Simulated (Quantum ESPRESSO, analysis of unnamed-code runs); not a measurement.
## Vibrations at H_i in Al2ZnS4 (Fd-3m) from displaced atoms (Quantum ESPRESSO)

Aim: the highest vibrational modes at H_i in Al2ZnS4 (Fd-3m), charge +1, from forces under small displacements. Model: a cell of 56 host atoms with 1 H put in.

Method: Quantum ESPRESSO plane-wave DFT, PBEsol, GBRV 1.5 PBEsol potentials; relaxation and finite-displacement force constants of a defect supercell, in Quantum ESPRESSO 7.5.

## (1) Starting point

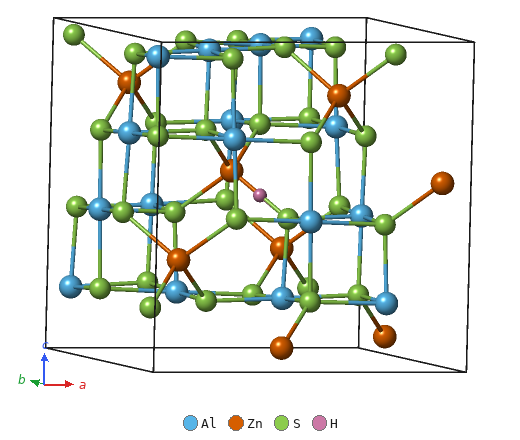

The starting structure, seen slightly off an axis (aluminium blue, zinc orange, sulfur green, hydrogen pink).

The cell holds 57 atoms: 16 Al, 8 Zn, 32 S and 1 H. Its edges and angles: a = 9.972 Å, b = 9.972 Å, c = 9.972 Å, α = 90.0°, β = 90.0°, γ = 90.0°. It derives from Al2ZnS4. Nearest the centre at fractional (0.317, 0.683, 0.683): H57 at 0.01 Å, S26 at 1.17 Å, Zn18 at 1.18 Å, S34 at 2.90 Å, S50 at 2.93 Å, S54 at 2.93 Å, Al12 at 3.16 Å, Al1 at 3.17 Å. The cell carries charge +1.

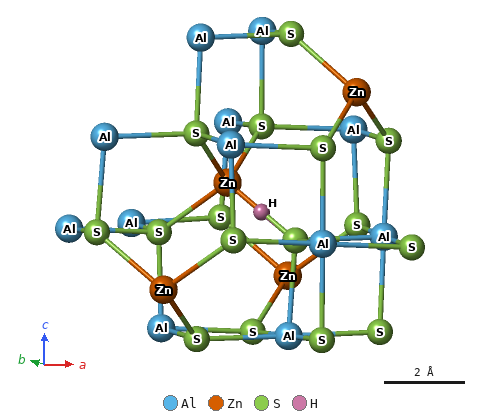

The atoms within 5 Å of the centre.

The host's cell was relaxed beforehand at this level; the supercell's shortest repeat is 10.0 Å, and it is sampled at the zone centre.

## (2) Relaxation

Harmonic modes want a structure without forces; the start is slightly displaced and has no symmetry.

pw.in reads:

```
&CONTROL
  calculation = 'relax'
  prefix = 'pwscf'
  outdir = './tmp'
  pseudo_dir = './pseudo'
  tprnfor = .true.
  disk_io = 'low'
  nstep = 90
  forc_conv_thr = 0.00047
  etot_conv_thr = 0.0001
/
&SYSTEM
  ibrav = 0
  nat = 57
  ntyp = 4
  ecutwfc = 45
  ecutrho = 360
  nbnd = 208
  occupations = 'smearing'
  smearing = 'fd'
  degauss = 0.00073499
  tot_charge = 1
  nosym = .true.
/
&ELECTRONS
  conv_thr = 6d-08
  electron_maxstep = 100
  mixing_beta = 0.5
/
&IONS
  ion_dynamics = 'bfgs'
/
ATOMIC_SPECIES
Al    26.9815 al_pbesol_v1.uspp.F.UPF
Zn    65.3800 zn_pbesol_v1.uspp.F.UPF
S     32.0600 s_pbesol_v1.4.uspp.F.UPF
H      1.0080 h_pbesol_v1.4.uspp.F.UPF
CELL_PARAMETERS angstrom
   9.9723056967    0.0000000000    0.0000000000
   0.0000000000    9.9723056967    0.0000000000
   0.0000000000    0.0000000000    9.9723056967
ATOMIC_POSITIONS crystal
Al     0.3750018504    0.3754493628    0.6245876512
Al     0.3736604023    0.8743160998    0.1235083993
Al     0.8750904659    0.3770159058    0.1242596398
Al     0.8740667029    0.8757368036    0.6255368172
Al     0.3751585605    0.1236004219    0.8749560004
Al     0.3760458512    0.6229780786    0.3743116701
Al     0.8721402460    0.1230603216    0.3722297254
Al     0.8746463840    0.6230935505    0.8754080265
Al     0.1252357796    0.1247188249    0.6212143764
Al     0.1241897166    0.6249270465    0.1251704355
Al     0.6226984223    0.1242813799    0.1235281452
Al     0.6237833748    0.6265957673    0.6237853341
Al     0.1249510820    0.3763302689    0.8741221683
Al     0.1248319818    0.8751661564    0.3750959384
Al     0.6231573131    0.3751145275    0.3770438956
Al     0.6226728381    0.8762926539    0.8751795282
Zn     0.2490351222    0.2530089579    0.2511465649
Zn     0.2481960708    0.7501120848    0.7508674367
Zn     0.7497160404    0.2510272102    0.7498999469
Zn     0.7510036509    0.7521637763    0.2489836920
Zn     0.0003055541   -0.0006968914    0.0001914328
Zn    -0.0017857373    0.4991286344    0.4997048888
Zn     0.5013518898    0.0017226036    0.4980091949
Zn     0.4988047262    0.5009730499   -0.0029969295
S      0.3834005552    0.1157564199    0.1177935144
S      0.3851342171    0.6154105724    0.6153483564
S      0.8837209041    0.1181943962    0.6152589352
S      0.8836404538    0.6164331080    0.1157210968
S      0.3656060124    0.3642270190    0.8658854304
S      0.3652355409    0.8676568100    0.3668851139
S      0.8658664446    0.3669081164    0.3653915405
S      0.8674853330    0.8658946388    0.8667802643
S      0.3821555221    0.3846187036    0.3815579007
S      0.3810357674    0.8836392557    0.8827435992
S      0.8843440020    0.3874737253    0.8828461899
S      0.8831587249    0.8844062010    0.3848388131
S      0.3656374166    0.1337874911    0.6351538651
S      0.3666847878    0.6325424247    0.1339781426
S      0.8659558379    0.1325111248    0.1344880855
S      0.8646122519    0.6355593938    0.6343871662
S      0.1342315762    0.3650137560    0.6339188356
S      0.1310923030    0.8642009363    0.1346430156
S      0.6308955269    0.3671762001    0.1314708260
S      0.6352355045    0.8646309930    0.6352689761
S      0.1342942167    0.1317855900    0.8677816873
S      0.1362658108    0.6339982629    0.3654907451
S      0.6338567780    0.1326304537    0.3675552171
S      0.6332806450    0.6340202455    0.8647095114
S      0.1149610379    0.3821753291    0.1177935961
S      0.1156709824    0.8855501456    0.6159227980
S      0.6148582576    0.3836058506    0.6150600753
S      0.6159147274    0.8835327759    0.1154516236
S      0.1138291509    0.1146891256    0.3865852160
S      0.1148931096    0.6143172239    0.8846046341
S      0.6180195261    0.1137156621    0.8837835880
S      0.6149520438    0.6132538905    0.3852026909
H      0.3171527365    0.6829194604    0.6816803989
K_POINTS gamma
```

Command:

```console
$ OMP_NUM_THREADS=1 mpirun -n 4 pw.x -in pw.in > pw.out
```

The log of the run:

```text
[shortened: banners, details of potentials and solvers, and blank lines are left out]
     gamma-point specific algorithms are used
     one sub-group per band group will be used
     scalapack distributed-memory algorithm (size of sub-group:  2*  2 procs)
     bravais-lattice index     =            0
     lattice parameter (alat)  =      18.8449  a.u.
     unit-cell volume          =    6692.4225 (a.u.)^3
     number of atoms/cell      =           57
     number of atomic types    =            4
     number of electrons       =       400.00
     number of Kohn-Sham states=          208
     kinetic-energy cutoff     =      45.0000  Ry
     charge density cutoff     =     360.0000  Ry
     scf convergence threshold =      6.0E-08
     mixing beta               =       0.5000
     number of iterations used =            8  plain     mixing
     energy convergence thresh.=      1.0E-04
     force convergence thresh. =      4.7E-04
     Exchange-correlation= SLA  PW   PSX  PSC
                           (   1   4  10   8   0   0   0)
     nstep                     =           90
     crystal axes: (cart. coord. in units of alat)
               a(1) = (   1.000000   0.000000   0.000000 )
               a(2) = (   0.000000   1.000000   0.000000 )
               a(3) = (   0.000000   0.000000   1.000000 )
     PseudoPot. # 1 for Al read from file:
     al_pbesol_v1.uspp.F.UPF
     Pseudo is Ultrasoft + core correction, Zval =  3.0
[...]
PseudoPot. # 2 for Zn read from file:
     zn_pbesol_v1.uspp.F.UPF
     Pseudo is Ultrasoft, Zval = 20.0
[...]
PseudoPot. # 3 for S  read from file:
     s_pbesol_v1.4.uspp.F.UPF
     Pseudo is Ultrasoft + core correction, Zval =  6.0
[...]
PseudoPot. # 4 for H  read from file:
     h_pbesol_v1.4.uspp.F.UPF
     Pseudo is Ultrasoft, Zval =  1.0
     atomic species   valence    mass     pseudopotential
     Al                3.00    26.98150     Al( 1.00)
     Zn               20.00    65.38000     Zn( 1.00)
     S                 6.00    32.06000     S ( 1.00)
     H                 1.00     1.00800     H ( 1.00)
     No symmetry found
     site n.     atom                  positions (alat units)
         1        Al     tau(   1) = (   0.3750019   0.3754494   0.6245877  )
         2        Al     tau(   2) = (   0.3736604   0.8743161   0.1235084  )
         3        Al     tau(   3) = (   0.8750905   0.3770159   0.1242596  )
         4        Al     tau(   4) = (   0.8740667   0.8757368   0.6255368  )
[...]
number of k points=     1  Fermi-Dirac smearing, width (Ry)=  0.0007
                       cart. coord. in units 2pi/alat
        k(    1) = (   0.0000000   0.0000000   0.0000000), wk =   2.0000000
     Dense  grid:   386049 G-vectors     FFT dimensions: ( 120, 120, 120)
     Smooth grid:   136497 G-vectors     FFT dimensions: (  81,  81,  81)
     starting charge     400.9601, renormalised to     400.0000
     Self-consistent Calculation
     iteration #  1     ecut=    45.00 Ry     beta= 0.50
     total energy              =   -4569.87954592 Ry
     estimated scf accuracy    <       2.51665968 Ry
     iteration #  2     ecut=    45.00 Ry     beta= 0.50
     total energy              =   -4570.34282888 Ry
     estimated scf accuracy    <       0.38727186 Ry
     iteration #  3     ecut=    45.00 Ry     beta= 0.50
     total energy              =   -4570.42960931 Ry
     estimated scf accuracy    <       0.08323956 Ry
[...]
[... 150 further cycles ...]
[...]
estimated scf accuracy    <       0.00000003 Ry
     iteration #  5     ecut=    45.00 Ry     beta= 0.50
     total energy              =   -4570.74639693 Ry
     estimated scf accuracy    <          5.0E-09 Ry
     iteration #  6     ecut=    45.00 Ry     beta= 0.50
     total energy              =   -4570.74639693 Ry
     estimated scf accuracy    <          7.0E-10 Ry
     iteration #  7     ecut=    45.00 Ry     beta= 0.50
     End of self-consistent calculation
          k = 0.0000 0.0000 0.0000 ( 17025 PWs)   bands (ev):
  -118.6956-118.1688-118.1140-118.1136-118.1129-118.0704-118.0693-118.0683
   -73.1014 -72.9831 -72.9829 -72.5003 -72.4946 -72.4946 -72.4443 -72.4439
   -72.4432 -72.4432 -72.4428 -72.4422 -72.4398 -72.4394 -72.4388 -72.4004
   -72.3994 -72.3985 -72.3984 -72.3974 -72.3971 -72.3964 -72.3960 -72.3948
    -7.4903  -7.0109  -6.5928  -6.5927  -6.5714  -6.5704  -6.5540  -6.0756
[...]
the Fermi energy is     6.8273 ev
!    total energy              =   -4570.74639693 Ry
     estimated scf accuracy    <          7.3E-11 Ry
     smearing contrib. (-TS)   =      -0.00000000 Ry
     internal energy E=F+TS    =   -4570.74639693 Ry
     The total energy is F=E-TS. E is the sum of the following terms:
     one-electron contribution =   -4105.13931681 Ry
     hartree contribution      =    2207.95475268 Ry
     xc contribution           =    -672.50370613 Ry
     ewald contribution        =   -2001.05812667 Ry
     convergence has been achieved in   7 iterations
     Forces acting on atoms (cartesian axes, Ry/au):
     atom    1 type  1   force =    -0.00006558    0.00027970   -0.00004984
     atom    2 type  1   force =     0.00003304    0.00015811    0.00001508
     atom    3 type  1   force =    -0.00016466   -0.00025725    0.00020289
     atom    4 type  1   force =    -0.00003309    0.00013616   -0.00006301
[...]
Total force =     0.002428     Total SCF correction =     0.000025
     Energy error            =      1.2E-05 Ry
     Gradient error          =      5.5E-04 Ry/Bohr
     number of scf cycles    =  21
     number of bfgs steps    =  20
     energy             old  =   -4570.7463850108 Ry
     energy             new  =   -4570.7463969305 Ry
     CASE: energy            _new < energy            _old
     new trust radius        =       0.0047856993 bohr
     new conv_thr            =       0.0000000006 Ry
ATOMIC_POSITIONS (crystal)
Al               0.3760467759        0.3623011848        0.6231681435
Al               0.3762844352        0.8768304990        0.1265090364
Al               0.8748803891        0.3747981916        0.1244128162
Al               0.8728561938        0.8769016867        0.6230539672
[...]
Self-consistent Calculation
     iteration #  1     ecut=    45.00 Ry     beta= 0.50
     total energy              =   -4570.74640576 Ry
     estimated scf accuracy    <       0.00000225 Ry
     iteration #  2     ecut=    45.00 Ry     beta= 0.50
     total energy              =   -4570.74640616 Ry
     estimated scf accuracy    <       0.00000049 Ry
     iteration #  3     ecut=    45.00 Ry     beta= 0.50
     total energy              =   -4570.74640626 Ry
     estimated scf accuracy    <       0.00000010 Ry
     iteration #  4     ecut=    45.00 Ry     beta= 0.50
     total energy              =   -4570.74640627 Ry
     estimated scf accuracy    <       0.00000002 Ry
     iteration #  5     ecut=    45.00 Ry     beta= 0.50
     total energy              =   -4570.74640627 Ry
     estimated scf accuracy    <          1.6E-09 Ry
     iteration #  6     ecut=    45.00 Ry     beta= 0.50
     End of self-consistent calculation
          k = 0.0000 0.0000 0.0000 ( 17025 PWs)   bands (ev):
  -118.6934-118.1706-118.1146-118.1141-118.1137-118.0698-118.0688-118.0676
   -73.0991 -72.9810 -72.9808 -72.5022 -72.4964 -72.4964 -72.4449 -72.4444
   -72.4439 -72.4439 -72.4434 -72.4430 -72.4405 -72.4399 -72.4395 -72.3998
   -72.3988 -72.3979 -72.3977 -72.3969 -72.3966 -72.3957 -72.3955 -72.3941
    -7.4897  -7.0106  -6.5929  -6.5926  -6.5710  -6.5699  -6.5544  -6.0749
[...]
the Fermi energy is     6.8272 ev
!    total energy              =   -4570.74640628 Ry
     estimated scf accuracy    <          2.4E-10 Ry
     smearing contrib. (-TS)   =      -0.00000000 Ry
     internal energy E=F+TS    =   -4570.74640628 Ry
     The total energy is F=E-TS. E is the sum of the following terms:
     one-electron contribution =   -4105.31686293 Ry
     hartree contribution      =    2208.04375907 Ry
     xc contribution           =    -672.50343906 Ry
     ewald contribution        =   -2000.96986335 Ry
     convergence has been achieved in   6 iterations
     Forces acting on atoms (cartesian axes, Ry/au):
     atom    1 type  1   force =     0.00002775    0.00036891   -0.00010373
     atom    2 type  1   force =     0.00012125    0.00015839   -0.00003182
     atom    3 type  1   force =    -0.00014715   -0.00026347    0.00008111
     atom    4 type  1   force =    -0.00011473    0.00007231   -0.00016453
[...]
Total force =     0.002081     Total SCF correction =     0.000041
     Energy error            =      9.3E-06 Ry
     Gradient error          =      4.6E-04 Ry/Bohr
     bfgs converged in  22 scf cycles and  21 bfgs steps
     (criteria: energy <  1.0E-04 Ry, force <  4.7E-04 Ry/Bohr)
     End of BFGS Geometry Optimization
     Final energy             =   -4570.7464062754 Ry
Begin final coordinates
ATOMIC_POSITIONS (crystal)
Al               0.3760467759        0.3623011848        0.6231681435
Al               0.3762844352        0.8768304990        0.1265090364
Al               0.8748803891        0.3747981916        0.1244128162
Al               0.8728561938        0.8769016867        0.6230539672
[...]
End final coordinates
   JOB DONE.
```

Wall time 17 min (4 MPI ranks of Arm Neoverse V2, shared host); peak memory 2.4 GiB.

Relaxation path:

| step | energy less that of the first step (eV) |
| --- | --- |
| 0 | 0.0000 |
| 1 | -3.1109 |
| 2 | -3.5647 |
| 3 | -3.8434 |
| 4 | -3.9899 |
| 5 | -4.0506 |
| 6 | -4.1007 |
| 7 | -4.1276 |
| 8 | -4.1441 |
| 9 | -4.1545 |
| 10 | -4.1631 |
| 11 | -4.1695 |
| 12 | -4.1735 |
| 13 | -4.1758 |
| 14 | -4.1774 |
| 15 | -4.1786 |
| 16 | -4.1795 |
| 17 | -4.1800 |
| 18 | -4.1804 |
| 19 | -4.1806 |
| 20 | -4.1808 |
| 21 | -4.1809 |

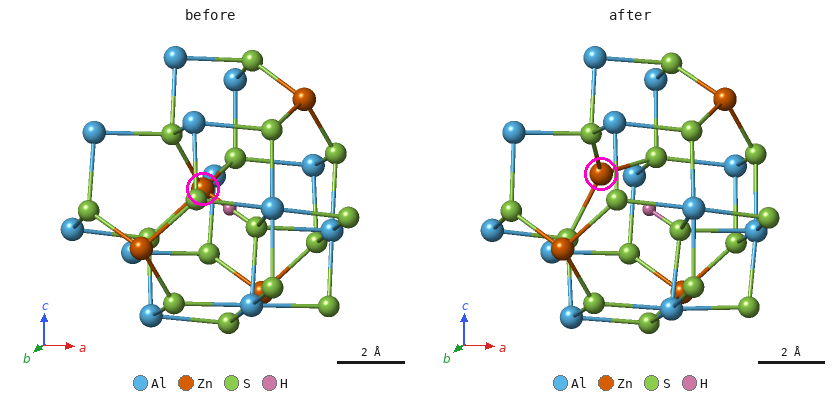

Before and after: the atoms that start within 5 Å of the centre. Zn18, which moves most, is ringed if it is among them.

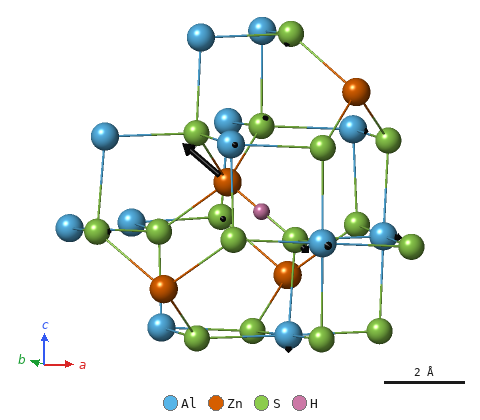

Displacements in the relaxation near the centre, exaggerated; the longest in the cell stands for 0.96 Å.

The atoms that moved most (Å):

| atom | dx | dy | dz | length |
| --- | --- | --- | --- | --- |
| Zn18 | -0.548 | 0.556 | 0.551 | 0.955 |
| S26 | 0.096 | -0.105 | -0.108 | 0.179 |
| Al12 | 0.132 | -0.033 | -0.009 | 0.136 |
| Al1 | 0.010 | -0.131 | -0.014 | 0.132 |
| Al6 | 0.004 | 0.001 | -0.119 | 0.119 |
| Al16 | 0.072 | -0.020 | -0.009 | 0.075 |
| S40 | 0.071 | -0.011 | 0.001 | 0.072 |
| S34 | 0.037 | 0.036 | 0.045 | 0.069 |

From the first step to the last the energy fell by 4.181 eV, and the largest move was 0.96 Å (Zn18).

## (3) Displaced atoms

Forces at +u and −u give one row of force constants by a central difference; the threshold is tighter, since small differences of forces are read.

6 atoms, the light atom and those nearest to it (Zn18, S26, S34, S50, S54 and H57) are moved by ±0.015 Å along x, y and z, one at a time: 36 runs. The first:

pw.in reads:

```
&CONTROL
  calculation = 'scf'
  prefix = 'pwscf'
  outdir = './tmp'
  pseudo_dir = './pseudo'
  tprnfor = .true.
  disk_io = 'low'
/
&SYSTEM
  ibrav = 0
  nat = 57
  ntyp = 4
  ecutwfc = 45
  ecutrho = 360
  nbnd = 208
  occupations = 'smearing'
  smearing = 'fd'
  degauss = 0.00073499
  tot_charge = 1
  nosym = .true.
/
&ELECTRONS
  conv_thr = 1d-09
  electron_maxstep = 100
  mixing_beta = 0.5
  startingpot = 'file'
  startingwfc = 'file'
/
ATOMIC_SPECIES
Al    26.9815 al_pbesol_v1.uspp.F.UPF
Zn    65.3800 zn_pbesol_v1.uspp.F.UPF
S     32.0600 s_pbesol_v1.4.uspp.F.UPF
H      1.0080 h_pbesol_v1.4.uspp.F.UPF
CELL_PARAMETERS angstrom
   9.9723056967    0.0000000000    0.0000000000
   0.0000000000    9.9723056967    0.0000000000
   0.0000000000    0.0000000000    9.9723056967
ATOMIC_POSITIONS crystal
Al     0.3760467759    0.3623011848    0.6231681435
Al     0.3762844352    0.8768304990    0.1265090364
[... 15 atom lines left out ...]
Zn     0.1947790087    0.8058411385    0.8061304968
[... 7 atom lines left out ...]
S      0.3947238177    0.6048970826    0.6044732508
[... 7 atom lines left out ...]
S      0.3847906505    0.8872833014    0.8872584993
[... 15 atom lines left out ...]
S      0.1121070458    0.8872664619    0.6145976054
[... 3 atom lines left out ...]
S      0.1119971580    0.6144476541    0.8873513423
[... 2 atom lines left out ...]
H      0.3165528294    0.6856587318    0.6808301144
K_POINTS gamma
```

The log of the run:

```text
[shortened: banners, details of potentials and solvers, and blank lines are left out]
[banner, memory and clock lines left out]
     gamma-point specific algorithms are used
     one sub-group per band group will be used
     bravais-lattice index     =            0
     lattice parameter (alat)  =      18.8449  a.u.
     unit-cell volume          =    6692.4225 (a.u.)^3
     number of atoms/cell      =           57
     number of atomic types    =            4
     number of electrons       =       400.00
     number of Kohn-Sham states=          208
     kinetic-energy cutoff     =      45.0000  Ry
     charge density cutoff     =     360.0000  Ry
     scf convergence threshold =      1.0E-09
     mixing beta               =       0.5000
     number of iterations used =            8  plain     mixing
     Exchange-correlation= SLA  PW   PSX  PSC
                           (   1   4  10   8   0   0   0)
     crystal axes: (cart. coord. in units of alat)
[...]
Smooth grid:   136497 G-vectors     FFT dimensions: (  81,  81,  81)
     The initial density is read from file :
     ./tmp/pwscf.save/charge-density
     Self-consistent Calculation
     iteration #  1     ecut=    45.00 Ry     beta= 0.50
[...]
total energy              =   -4570.71928682 Ry
     estimated scf accuracy    <       0.47864667 Ry
     iteration #  2     ecut=    45.00 Ry     beta= 0.50
[...]
total energy              =   -4570.74634442 Ry
     estimated scf accuracy    <       0.00000001 Ry
     iteration # 13     ecut=    45.00 Ry     beta= 0.50
[...]
k = 0.0000 0.0000 0.0000 ( 17025 PWs)   bands (ev):
[...]
the Fermi energy is     6.8020 ev
!    total energy              =   -4570.74634442 Ry
     estimated scf accuracy    <          7.3E-10 Ry
[...]
convergence has been achieved in  13 iterations
     Forces acting on atoms (cartesian axes, Ry/au):
     atom    1 type  1   force =    -0.00000564    0.00030660   -0.00005254
[...]
Total force =     0.007016     Total SCF correction =     0.000118
```

Elapsed: 75 s, on 4 MPI ranks; peak memory 2.1 GiB; 5 min of CPU time.

Force on H57 when it is itself moved (eV/Å):

| move | Fx | Fy | Fz |
| --- | --- | --- | --- |
| −x | 0.1184 | -0.1150 | -0.1144 |
| +x | -0.1224 | 0.1284 | 0.1177 |
| −y | -0.1260 | 0.1324 | 0.1212 |
| +y | 0.1175 | -0.1226 | -0.1174 |
| −z | -0.1198 | 0.1258 | 0.1151 |
| +z | 0.1122 | -0.1127 | -0.1160 |

The 36 runs took 37 min together.

## (4) The modes

The force constants among the moved atoms are symmetrised, corrected on the diagonal by the sum over all atoms, weighted by the masses and diagonalised.

Frequencies (cm⁻¹): 61, 68, 80, 158, 159, 237, 248, 248, 253, 253, 260, 271, 305, 314, 371, 380, 381, 2579.

The highest, neighbours within 1.3 cm⁻¹ together:

| mode (cm⁻¹) | modes | mostly on | share |
| --- | --- | --- | --- |
| 2579 | 1 | H57 | 0.97 |
| 380 | 2 | 3 S atoms | 0.80 |
| 371 | 1 | 3 S atoms | 1.00 |
| 314 | 1 | S26 | 0.63 |
| 305 | 1 | S26 | 0.65 |
| 271 | 1 | 4 S atoms | 0.98 |
| 260 | 1 | 4 S atoms | 0.99 |
| 253 | 2 | 3 S atoms | 0.98 |

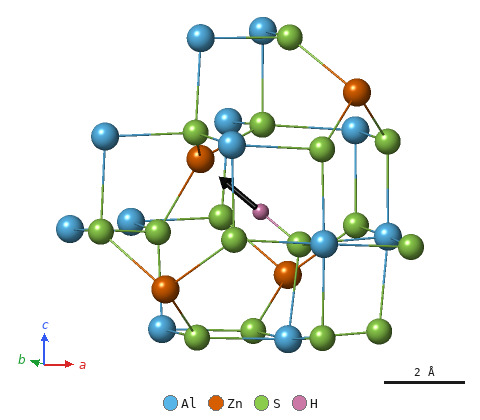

Displacements in the mode at 2579 cm⁻¹; arrows are exaggerated.

With one mass changed (modes that lie mostly on that atom and can be followed):

| atom | new mass (u) | mode (cm⁻¹) | with the new mass (cm⁻¹) | old over new |
| --- | --- | --- | --- | --- |
| H57 | 2.014 | 2579 | 1850 | 1.394 |

## (5) Summary of results

```yaml
atoms_displaced: 6
highest_modes: 2579, 380 (2 modes), 371, 314 cm⁻¹
highest_mode_lies_on: H57, share 0.97
```

The highest mode lies at 2579 cm⁻¹, with a share of 0.97 on H57. In the relaxed cell the nearest neighbours of H57 are S26 at 1.36 Å, Zn18 at 2.12 Å and S50 at 2.94 Å. A mass of 2.01 u on H57 moves the 2579 cm⁻¹ mode to 1850 cm⁻¹, a ratio of 1.394 against 1.414 for the atom alone on a fixed wall. The host's spectrum isn't part of this session; modes inside it are discrete here only because the other atoms are held. The runs told in this session's steps took 54 min of wall time together, on 4 MPI ranks. Limits: harmonic modes at zero temperature, one cell at the zone centre, and PBEsol's own bond lengths, which move frequencies by a few per cent; hydrogen in a bridge or a short hydrogen bond is strongly anharmonic, and modes on the outer displaced atoms depend on the cut.

[Logs are printed without paths, hosts, clocks, repeated set-up lines and the standing remarks that a program may print on its own settings, such as how far it seeks lower states.]

[Hosts, paths, dates, database ids (printed as entryN), source tags and the programs' standing remarks are cut or masked in the printed files.]
